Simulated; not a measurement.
# Al₂O₃: the dielectric function

Corundum (Al₂O₃) in the trigonal space group R3̄c, a = 4.760 Å and c = 12.996 Å. The run used PBEsol, from independent transitions between the bands, on a mesh of 8 × 8 × 8 k-points with the bands interpolated in between, with Gaussian lines of 0.17 eV full width.

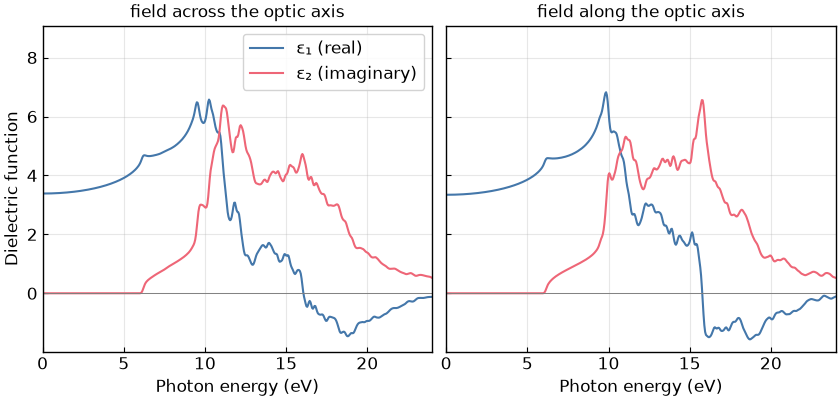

The curve of ε₁ starts from ε∞ = 3.39 with the field across the optic axis, which gives a refractive index of 1.84 for light well below the gap. ε₂ is largest at 11.1 eV, where it reaches 6.37, with further clear peaks at 12.2 and 16.0 eV. ε₁ turns negative at 16.1 eV. With the field along the optic axis, ε₁ starts from 3.34 (an index of 1.83). ε₂ is largest at 15.8 eV, where it reaches 6.56, with further clear peaks at 11.1 and 14.0 eV. ε₁ turns negative at 15.8 eV. The smallest vertical gap is 6.11 eV; what little ε₂ shows below it comes from the line width.

No excitons are included, and in a crystal with so wide a gap they dominate the measured onset. Local fields are left out too. Since PBEsol tends to underestimate gaps, a measured spectrum probably starts at higher energy, and what the run absorbs below the true gap is an error of the functional.

Values given without a source come from calculations.

Cost of the run (SCF, optical response and bands, PBEsol, Al2O3, 10 atoms, k-mesh 6×6×6, cutoff 420 eV, dense mesh 8×8×8): 27 s of wall time on 8 threads of Arm Neoverse V2, shared host.
